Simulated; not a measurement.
# C on the Ge site in Ge₃N₄: how the atoms around it move

C on the Ge site in Ge₃N₄, a crystal with space group P6₃/m: charge state +1, in a supercell of 56 atoms whose total spin moment was set to 1 μB. The atoms were relaxed with PBEsol.

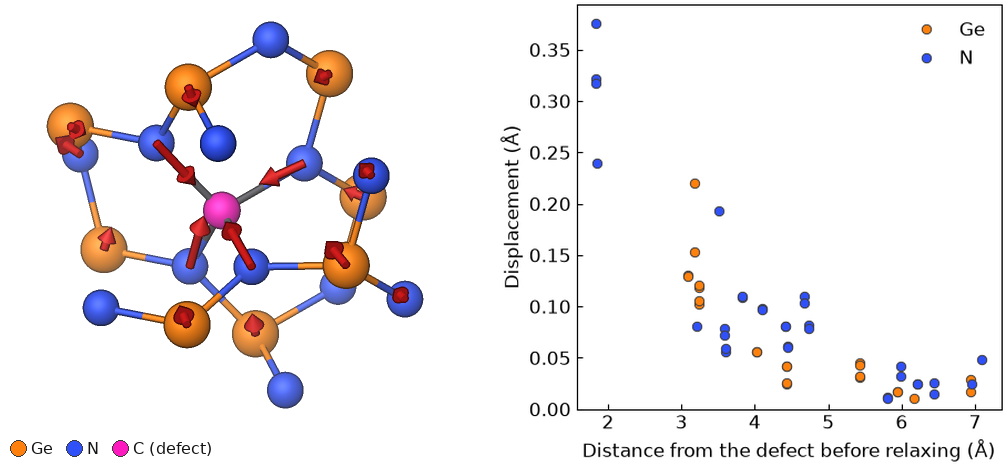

Left: the surroundings of the defect before relaxing, with arrows 4 times as long as the displacements. Right: how far each other atom moves.

The nearest neighbours of the C atom are four N. Their distance from it shrinks from 1.84 to 1.53 Å on average. The largest displacement of another atom is 0.38 Å; beyond 4.0 Å, half the shortest distance between a defect and its periodic image, no atom moves by more than 0.11 Å.

The run (relaxation of atoms, PBEsol, spin-polarised, Ge23CN32, 56 atoms, charge +1, k-mesh 1×1×1, cutoff 420 eV) took 3.4 min on 4 threads of Arm Neoverse V1, shared host.
